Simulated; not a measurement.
# Magnetic order in a calculation of EuCu₂Sb₂

EuCu₂Sb₂, tetragonal, space group P4/nmm (No. 129). Collinear spins, PBEsol+U. Red arrows stand for moments up, blue ones for moments down; the arrows' direction in space is only a way to draw them. Other atoms are drawn small. Thin lines mark a cell that repeats in the calculation.

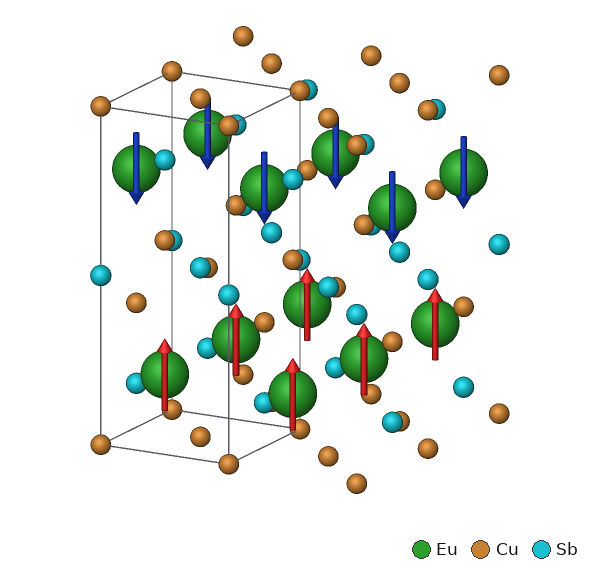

The Eu atoms carry 6.95 μB each, as the program attributes them to the atoms. Counted once each, as many moments point up as down, so the order is antiferromagnetic; the picture shows some atoms more than once. Seen from any one Eu atom, all four Eu at 4.49 Å are parallel; all four Eu at 6.02 Å are antiparallel; all four Eu at 6.35 Å are parallel. One run doesn't tell whether another order has a lower energy.

Cost of the run (SCF, PBEsol+U, spin-polarised, EuCu2Sb2, 10 atoms, k-mesh 8×8×4, cutoff 420 eV): 71 s of wall time on 8 threads of Intel Xeon Platinum 8559C (Emerald Rapids), shared host.
